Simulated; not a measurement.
# hypothetical Cs2CoO2: which magnetic order is lowest, part 2 of 3

Does hypothetical Cs2CoO2 prefer parallel or opposed moments?

Plane-wave spin-polarised DFT; first run at PBEsol with U = 2.1 eV on Co d; each input names its own settings.

So far: Set-up; A first, coarse relaxation; Relaxation. The relaxed cell has a = 4.346, c = 13.685 Å (conventional setting).

## (4) Order 1, typed as ferro +

Level of this step: PBEsol with U = 2.1 eV on Co d; plane-wave spin-polarised DFT, collinear, default PAW files, self-consistent single point.

The first start has every moment pointing the same way.

input.yaml reads:

```yaml
crystal:
  lattice:
    - [-2.17289139, 2.17289139, 6.84262496]
    - [2.17289139, -2.17289139, 6.84262496]
    - [2.17289139, 2.17289139, -6.84262496]
  atoms:
    - { symbol: Cs, position: [0.34567431, 0.34567431, 0.0] }
    - { symbol: Cs, position: [0.65432569, 0.65432569, 0.0] }
    - { symbol: Co, position: [0.0, 0.0, 0.0], spin: 3.0 }
    - { symbol: O, position: [0.12528255, 0.12528255, 0.0] }
    - { symbol: O, position: [0.87471745, 0.87471745, 0.0] }
magnetization:
  spin_polarized: true
kpoints:
  mp_grid: { grid: [8, 8, 8] }
hamiltonian:
  xc: pbesol
  hubbard: { sites: [{ species: Co, l: d, u_eff: 2.1 }] }
scf:
  occupations: { method: fermi_dirac, width: 0.02 }
checkpoint:
  write: ground.run
  compress: false
  write_wavefunctions: false
  write_every: 100000
```

On the command line:

```
> dft run input.yaml --threads 2 --pin off --max-ram 5120MiB --backend cpu --events-out ev --progress --plain --runs-dir out
```

Numbers of over 12 decimals in the logs are rounded to 6 here.

Output:

```text
[...]
Crystal: 5 atoms, lattice volume = 129.229 Å³
Basis set: ecut = 420 eV, 2511 PW (Γ), FFT grids on a1+a3, a2+a3, a3
Bands: 30, of which v1, the nominal top of the filled ones, is band 24 counted from 1 (23 counted from 0)
Symmetry: 16 space group operations
[...]
k-points: 59 of 512
[...]
Starting moments: Σ|m| = 3 μB on 1 of 5 sites
[...]
SCF iter   1: F=—  HF=-17386.263225 eV  |F-HF|=—  |Δ(HF+E_count)|=         —  Δρ=4.63e-2 (↑3.49e-2 ↓4.63e-2)  dr2=7.76e0  dr2_m=2.32e-1  M=2.992 μB ∫|m|=3.169 μB  β_m=0.30  ethr=3.10e-3  ⟨swp⟩=7.5  Hψ=16969  notcnv=0
[...]
SCF iter  15: F=—  HF=-17385.557689 eV  |F-HF|=—  |Δ(HF+E_count)|=   3.76e-4  Δρ=4.75e-4 (↑4.34e-4 ↓4.75e-4)  dr2=1.57e-6  dr2_m=2.45e-4  M=3.000 μB ∫|m|=3.225 μB  β_m=0.30  ethr=2.61e-8  ⟨swp⟩=2.5  Hψ=6128  notcnv=0  defer=194
[...]
spin-set hold released at iteration 15 (site moments' squared step at or under half its running peak, from the soft ceiling on): the magnetisation degrees of freedom join the quasi-Newton model from the next iteration; the mixer history was flushed
SCF iter  16: F=—  HF=-17385.557908 eV  |F-HF|=—  |Δ(HF+E_count)|=   2.19e-4  Δρ=3.97e-4 (↑3.69e-4 ↓3.97e-4)  dr2=1.28e-6  dr2_m=1.73e-4  M=3.000 μB ∫|m|=3.224 μB  β_m=0.59  ethr=3.33e-9  ⟨swp⟩=3.0  Hψ=6800  notcnv=0  defer=194
[...]
SCF iter  21: F=-17385.558207 eV  HF=-17385.558207 eV  |F-HF|=8.19e-10  |Δ(HF+E_count)|=   7.15e-9  Δρ=8.67e-7 (↑6.63e-7 ↓8.67e-7)  dr2=2.12e-9  dr2_m=1.78e-10  M=3.000 μB ∫|m|=3.219 μB  ethr=1.40e-10  ⟨swp⟩=1.0  Hψ=8453  notcnv=0
SCF 1 converged in 21 iterations: F = -17385.558207 eV  dr2 = 2.12e-9
[...]
Symmetry: 8 space group operations
k-points: 95 of 512
[...]
SCF iter   1: F=—  HF=-17385.114385 eV  |F-HF|=—  |Δ(HF+E_count)|=         —  Δρ=1.23e-2 (↑1.74e-6 ↓1.23e-2)  dr2=1.11e-1  dr2_m=4.45e-2  M=3.000 μB ∫|m|=3.211 μB  ethr=2.13e-6  ⟨swp⟩=1.1  Hψ=44718  notcnv=0
[...]
SCF iter   7: F=-17385.558207 eV  HF=-17385.558207 eV  |F-HF|=5.35e-9  |Δ(HF+E_count)|=  5.82e-11  Δρ=1.48e-6 (↑1.48e-6 ↓1.19e-6)  dr2=5.04e-9  dr2_m=1.06e-10  M=3.000 μB ∫|m|=3.219 μB  ethr=1.10e-11  ⟨swp⟩=1.1  Hψ=20213  notcnv=0
SCF 2 converged in 7 iterations: F = -17385.558207 eV  dr2 = 5.04e-9
SCF iter   1: F=—  HF=-17385.113876 eV  |F-HF|=—  |Δ(HF+E_count)|=         —  Δρ=1.22e-2 (↑1.73e-6 ↓1.22e-2)  dr2=1.10e-1  dr2_m=4.43e-2  M=3.000 μB ∫|m|=3.212 μB  ethr=2.13e-6  ⟨swp⟩=1.1  Hψ=44661  notcnv=0
[...]
SCF iter   7: F=-17385.558207 eV  HF=-17385.558207 eV  |F-HF|=1.07e-9  |Δ(HF+E_count)|=  1.06e-10  Δρ=5.70e-7 (↑5.70e-7 ↓5.61e-7)  dr2=1.24e-9  dr2_m=1.13e-10  M=3.000 μB ∫|m|=3.219 μB  ethr=2.58e-12  ⟨swp⟩=1.2  Hψ=19847  notcnv=0
SCF 3 converged in 7 iterations: F = -17385.558207 eV  dr2 = 1.24e-9
SCF iter   1: F=—  HF=-17384.905193 eV  |F-HF|=—  |Δ(HF+E_count)|=         —  Δρ=6.03e-2 (↑1.87e-2 ↓6.03e-2)  dr2=1.95e0  dr2_m=1.46e0  M=2.033 μB ∫|m|=2.192 μB  ethr=2.13e-6  ⟨swp⟩=1.1  Hψ=27770  notcnv=0
[...]
SCF iter   6: F=-17385.558207 eV  HF=-17385.558207 eV  |F-HF|=9.06e-10  |Δ(HF+E_count)|=  6.55e-11  Δρ=3.58e-6 (↑3.58e-6 ↓2.69e-6)  dr2=5.93e-9  dr2_m=8.69e-9  M=3.000 μB ∫|m|=3.219 μB  ethr=1.26e-11  ⟨swp⟩=1.1  Hψ=13990  notcnv=0
SCF 4 converged in 6 iterations: F = -17385.558207 eV  dr2 = 5.93e-9
an SCF from another whole filling of 1 corrected shell (1 electron), with 8 of the crystal's symmetry operations given up (95 k-points in place of 59), reached no lower state that the run goes on to. This is no proof of a minimum. Whole fillings of corrected shells: 3 of 3 tried, 0 with no close
k-points: 78 of 512
[...]
SCF iter   2: F=-17385.558207 eV  HF=-17385.558207 eV  |F-HF|=4.06e-9  |Δ(HF+E_count)|=   1.09e-7  Δρ=2.67e-6 (↑2.46e-6 ↓2.67e-6)  dr2=6.85e-9  dr2_m=3.74e-9  M=3.000 μB ∫|m|=3.219 μB  ethr=2.13e-10  ⟨swp⟩=2.0  Hψ=20437  notcnv=0
an SCF along what the orbitals of the run's state read of its open shells (or to have them read: on a GPU, or by another smearing), with 8 of the crystal's symmetry operations given up (78 k-points in place of 59), reached no lower state that the run goes on to. This is no proof of a minimum
SCF converged after 21 iterations
an eigenvalue changed by more than its tolerance at an iteration that met the thresholds in force, so the SCF went on 1 time: the last check found none over its tolerance
Magnetization: 3.0000 μB (25.0000 up, 22.0000 down)
Absolute magnetization: 3.2195 μB (∫|ρ↑−ρ↓|, with the PAW one-centre terms)
[...]
Per-site moments (μB) at R_I (Å): [(0.000762526, 1.244148), (0.000762526, 1.244148), (2.128630, 0.707241), (0.241024, 0.707241), (0.241024, 0.707241)]
Free energy (F): -17385.558207 eV
[...]
Internal energy: -17385.558207 eV  (E = F + TS)
E sigma→0 (E₀):  -17385.558207 eV
Fermi energy:    6.172136 eV
[...]
Occupation matrices written to <dir>
```

Run time: 4.8 min. Hardware: 2 threads of Arm Neoverse V2, shared host; peak memory 1.9 GiB.

Site moment by atom:

| atom | site moment (μB) |
| --- | --- |
| Cs1 | 0.00 |
| Cs2 | 0.00 |
| Co3 | 2.13 |
| O4 | 0.24 |
| O5 | 0.24 |

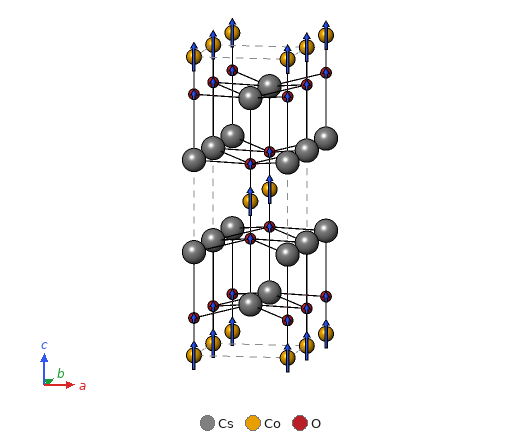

Site moment as arrows, the longest 2.13 μB. Up and down stand for the sign. Arrows give size and sign along the axis of quantisation, drawn up and down the page. Each arrow also spans its atom, so small moments look longer than they are. 1×2×1 conventional cells are drawn. Some periodic images of atoms are drawn too.

The run ends ferromagnetic, with moments up to 2.13 μB.

## (5) Start 2: antiferro q=(0,0,1/2) +−

Wavevectors q are in fractions of the reciprocal vectors of the first cell as typed.

Now an order with opposed moments, at the same cutoff and smearing.

To compare like with like, the orbital state of the lowest run so far is carried over.

This order needs a doubled cell of 10 atoms.

input.yaml reads:

```yaml
crystal:
  lattice:
    - [-2.17289139, 2.17289139, 6.84262496]
    - [2.17289139, -2.17289139, 6.84262496]
    - [4.34578278, 4.34578278, -13.68524992]
  atoms:
    - { symbol: Cs, position: [0.34567431, 0.34567431, 0.0] }
    - { symbol: Cs, position: [0.34567431, 0.34567431, 0.5] }
    - { symbol: Cs, position: [0.65432569, 0.65432569, 0.0] }
    - { symbol: Cs, position: [0.65432569, 0.65432569, 0.5] }
    - { symbol: Co, position: [0.0, 0.0, 0.0], spin: 3.0 }
    - { symbol: Co, position: [0.0, 0.0, 0.5], spin: -3.0 }
    - { symbol: O, position: [0.12528255, 0.12528255, 0.0] }
    - { symbol: O, position: [0.12528255, 0.12528255, 0.5] }
    - { symbol: O, position: [0.87471745, 0.87471745, 0.0] }
    - { symbol: O, position: [0.87471745, 0.87471745, 0.5] }
magnetization:
  spin_polarized: true
kpoints:
  mp_grid: { grid: [8, 8, 4] }
hamiltonian:
  xc: pbesol
  hubbard:
    occupation_matrices:
      a2_more:
        matrix:
          - [0.8412, 0.0, 0.0, 0.0, 0.0]
          - [0.0, 0.9964, 0.0, 0.0, 0.0]
          - [0.0, 0.0, 0.9964, 0.0, 0.0]
          - [0.0, 0.0, 0.0, 0.998, 0.0]
          - [0.0, 0.0, 0.0, 0.0, 0.9978]
      a2_less:
        matrix:
          - [0.7431, 0.0, 0.0, 0.0, 0.0]
          - [0.0, 0.3406, 0.0, 0.0, 0.0]
          - [0.0, 0.0, 0.3406, 0.0, 0.0]
          - [0.0, 0.0, 0.0, 0.0093, 0.0]
          - [0.0, 0.0, 0.0, 0.0, 0.9921]
    sites:
      - { site: 4, l: d, u_eff: 2.1, starting_ns: [{ spin: up, occupation_matrix: a2_more }, { spin: down, occupation_matrix: a2_less }] }
      - { site: 5, l: d, u_eff: 2.1, starting_ns: [{ spin: up, occupation_matrix: a2_less }, { spin: down, occupation_matrix: a2_more }] }
scf:
  occupations: { method: fermi_dirac, width: 0.02 }
  lower_state_search: "off"
checkpoint:
  write: ground.run
  compress: false
  write_wavefunctions: false
  write_every: 100000
output:
  write_density: true
  write_potential: true
  elf: true
  volumetric_format: npy
```

Output:

```text
[...]
Crystal: 10 atoms, lattice volume = 258.457 Å³
Basis set: ecut = 420 eV, 5045 PW (Γ)
Bands: 60, of which v1, the nominal top of the filled ones, is band 47 counted from 1 (46 counted from 0)
Symmetry: 8 space group operations
[...]
k-points: 55 of 256
[...]
Starting moments: Σ|m| = 6 μB on 2 of 10 sites
Starting magnetic order: antiferromagnet; a translation exchanges its spin sublattices: spin-degenerate at every k-point
[...]
SCF iter   1: F=—  HF=-34773.486971 eV  |F-HF|=—  |Δ(HF+E_count)|=         —  Δρ=4.29e-2 (↑4.29e-2 ↓4.29e-2)  dr2=1.59e1  dr2_m=6.75e-1  M=0.000 μB ∫|m|=6.232 μB  β_m=0.30  ethr=3.10e-3  ⟨swp⟩=8.2  Hψ=14972  notcnv=0  defer=38
[...]
SCF iter   8: F=—  HF=-34771.096725 eV  |F-HF|=—  |Δ(HF+E_count)|=   8.28e-3  Δρ=6.94e-4 (↑6.94e-4 ↓6.94e-4)  dr2=8.36e-4  dr2_m=8.34e-4  M=0.000 μB ∫|m|=6.387 μB  β_m=0.30  ethr=1.82e-6  ⟨swp⟩=2.0  Hψ=5579  notcnv=0  defer=387
[...]
spin-set hold released at iteration 8 (site moments contracting): the magnetisation degrees of freedom join the quasi-Newton model from the next iteration; the mixer history was flushed
SCF iter   9: F=—  HF=-34771.100978 eV  |F-HF|=—  |Δ(HF+E_count)|=   4.25e-3  Δρ=6.65e-4 (↑6.65e-4 ↓6.65e-4)  dr2=2.22e-4  dr2_m=9.65e-4  M=0.000 μB ∫|m|=6.386 μB  β_m=0.65  ethr=8.89e-7  ⟨swp⟩=2.0  Hψ=5442  notcnv=0  defer=387
[...]
SCF iter  15: F=-34771.106130 eV  HF=-34771.106130 eV  |F-HF|=2.03e-8  |Δ(HF+E_count)|=   7.41e-8  Δρ=2.07e-6 (↑2.07e-6 ↓2.07e-6)  dr2=2.94e-8  dr2_m=8.54e-10  M=0.000 μB ∫|m|=6.385 μB  ethr=1.06e-10  ⟨swp⟩=15.9  Hψ=14415  notcnv=0
SCF 1 converged in 15 iterations: F = -34771.106130 eV  dr2 = 2.94e-8
[...]
SCF converged after 15 iterations
Magnetization: 0.0000 μB (47.0000 up, 47.0000 down)
Absolute magnetization: 6.3858 μB (∫|ρ↑−ρ↓|, with the PAW one-centre terms)
[...]
Per-site moments (μB) at R_I (Å): [(0.000204182, 1.244148), (-0.000204182, 1.244148), (0.000204182, 1.244148), (-0.000204182, 1.244148), (2.127153, 0.707241), (-2.127153, 0.707241), (0.240498, 0.707241), (-0.240498, 0.707241), (0.240498, 0.707241), (-0.240498, 0.707241)]
Free energy (F): -34771.106130 eV
[...]
Internal energy: -34771.106130 eV  (E = F + TS)
E sigma→0 (E₀):  -34771.106130 eV
Fermi energy:    6.069738 eV
[...]
--- Specified on-site occupations, and those of the state reported ---
  electrons in the specified blocks: 14.5110 specified, 14.5080 found
  site 4 (l=d) ↓: largest change of an orbital's occupation 0.0060; electrons 2.4257 specified, 2.4241 found; spectral distance 0.0073
  site 5 (l=d) ↑: largest change of an orbital's occupation 0.0060; electrons 2.4257 specified, 2.4241 found; spectral distance 0.0073
[...]
--- Band table (eV; the first three rows and the last of 110) ---
  k-point 0 ↑: bands = [... 43 lower, 4.4065, 5.2903, 5.3476, 5.4122, 6.7802, 7.5760, 7.5815, 8.3229, ... 9 higher]
  k-point 1 ↑: bands = [... 43 lower, 4.3980, 5.0879, 5.3097, 5.3374, 6.7820, 7.4723, 7.5678, 8.6404, ... 9 higher]
  k-point 2 ↑: bands = [... 43 lower, 4.3828, 4.8977, 5.2344, 5.3282, 6.7831, 7.3892, 7.5569, 8.8864, ... 9 higher]
  k-point 54 ↓: bands = [... 43 lower, 4.4519, 4.9134, 5.0507, 5.2213, 6.7697, 7.3704, 7.5491, 9.1624, ... 9 higher]
Occupation matrices written to <dir>
```

Elapsed: 40 s, on 2 threads; peak memory 1.6 GiB.

Site moment by atom:

| atom | site moment (μB) |
| --- | --- |
| Cs1 | 0.00 |
| Cs2 | 0.00 |
| Cs3 | 0.00 |
| Cs4 | 0.00 |
| Co5 | 2.13 |
| Co6 | -2.13 |
| O7 | 0.24 |
| O8 | -0.24 |
| O9 | 0.24 |
| O10 | -0.24 |

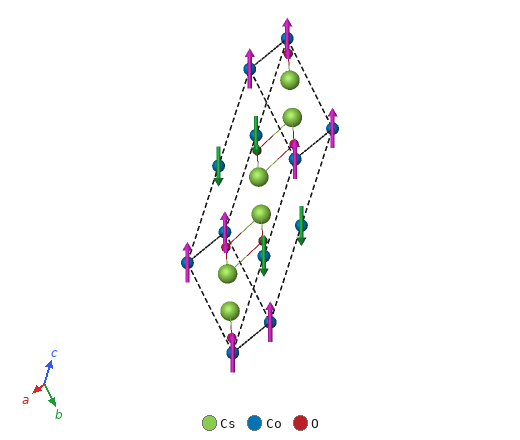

Site moment as arrows, the longest 2.13 μB. Up and down stand for the sign. Arrows give size and sign along the axis of quantisation, drawn up and down the page. Each arrow also spans its atom, so small moments look longer than they are. The two directions have two colours. Bonds to atoms that aren't drawn are left out. Some periodic images of atoms are drawn too.

The run ends antiferromagnetic, with moments up to 2.13 μB, 1.03 meV an atom above the first run in free energy.

## (6) Order 3, typed as antiferro q=(0,1/2,0) +−

The density is converged from the given moments; the state reached depends on that start.

The shells start from the occupation matrices of the lowest run so far, in the hope that the orders share one orbital state.

This order needs a doubled cell of 10 atoms.

This run holds the same structure in another cell (b 7.501 → 15.002 Å, c 15.002 → 7.501 Å).

input.yaml, the sections that differ from step 5:

```yaml
crystal:
  lattice:
    - [-2.17289139, 2.17289139, 6.84262496]
    - [4.34578278, -4.34578278, 13.68524992]
    - [2.17289139, 2.17289139, -6.84262496]
  atoms:
    - { symbol: Cs, position: [0.34567431, 0.172837155, 0.0] }
    - { symbol: Cs, position: [0.34567431, 0.672837155, 0.0] }
    - { symbol: Cs, position: [0.65432569, 0.327162845, 0.0] }
    - { symbol: Cs, position: [0.65432569, 0.827162845, 0.0] }
    - { symbol: Co, position: [0.0, 0.0, 0.0], spin: 3.0 }
    - { symbol: Co, position: [0.0, 0.5, 0.0], spin: -3.0 }
    - { symbol: O, position: [0.12528255, 0.062641275, 0.0] }
    - { symbol: O, position: [0.12528255, 0.562641275, 0.0] }
    - { symbol: O, position: [0.87471745, 0.437358725, 0.0] }
    - { symbol: O, position: [0.87471745, 0.937358725, 0.0] }
kpoints:
  mp_grid: { grid: [8, 4, 8] }
# magnetization, hamiltonian, scf, checkpoint: as in step 5
# output: removed
```

Output:

```text
[...]
Crystal: 10 atoms, lattice volume = 258.457 Å³
Basis set: ecut = 420 eV, 5057 PW (Γ), FFT grids on a1+a3, a2+2a3, a3
Bands: 60, of which v1, the nominal top of the filled ones, is band 47 counted from 1 (46 counted from 0)
Symmetry: 4 space group operations
[...]
k-points: 78 of 256
[...]
Starting moments: Σ|m| = 6 μB on 2 of 10 sites
[...]
Free energy (F): -34771.120433 eV
[...]
Internal energy: -34771.120433 eV  (E = F + TS)
E sigma→0 (E₀):  -34771.120433 eV
Fermi energy:    6.087890 eV
[...]
--- Specified on-site occupations, and those of the state reported ---
  electrons in the specified blocks: 14.5110 specified, 14.5133 found
[...]
Occupation matrices written to <dir>
[key lines of the parts left out:]
SCF converged after 21 iterations
Magnetization: 0.0000 μB (47.0000 up, 47.0000 down)
```

Wall time 65 s (2 threads); peak memory 1.9 GiB; 2.2 min of CPU time.

Site moment by atom:

| atom | site moment (μB) |
| --- | --- |
| Cs1 | 0.00 |
| Cs2 | 0.00 |
| Cs3 | 0.00 |
| Cs4 | 0.00 |
| Co5 | 2.13 |
| Co6 | -2.13 |
| O7 | 0.24 |
| O8 | -0.24 |
| O9 | -0.24 |
| O10 | 0.24 |

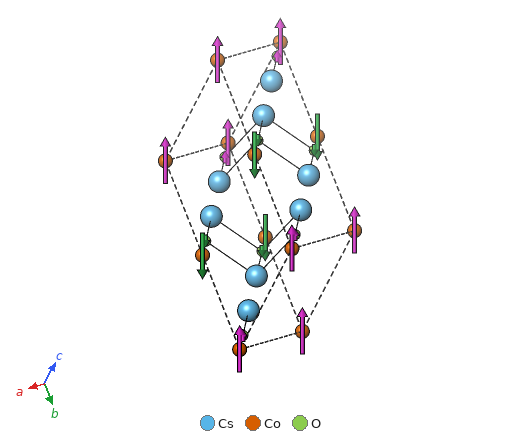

Site moment as arrows, the longest 2.13 μB. Up and down stand for the sign. Arrows give size and sign along the axis of quantisation, drawn up and down the page. Each arrow also spans its atom, so small moments look longer than they are. The two directions have two colours. Bonds to atoms that aren't drawn are left out. Some periodic images of atoms are drawn too.

The run ends antiferromagnetic, with moments up to 2.13 μB, 0.402 meV an atom below the first run in free energy.

(Continued in part 3 of 3.)

[Logs and program files are shortened in this print: banners, set-up blocks, solver, clock and traceback lines can be left out without a mark of their own.]

[Logs are printed without paths, hosts, clocks, repeated set-up lines and the standing remarks that a program may print on its own settings, such as how far it seeks lower states.]

[Hosts, paths, dates, database ids (printed as entryN), source tags and the programs' standing remarks are cut or masked in the printed files.]

[Where a cell is said to come from a database of computed structures, the database is the Materials Project.]
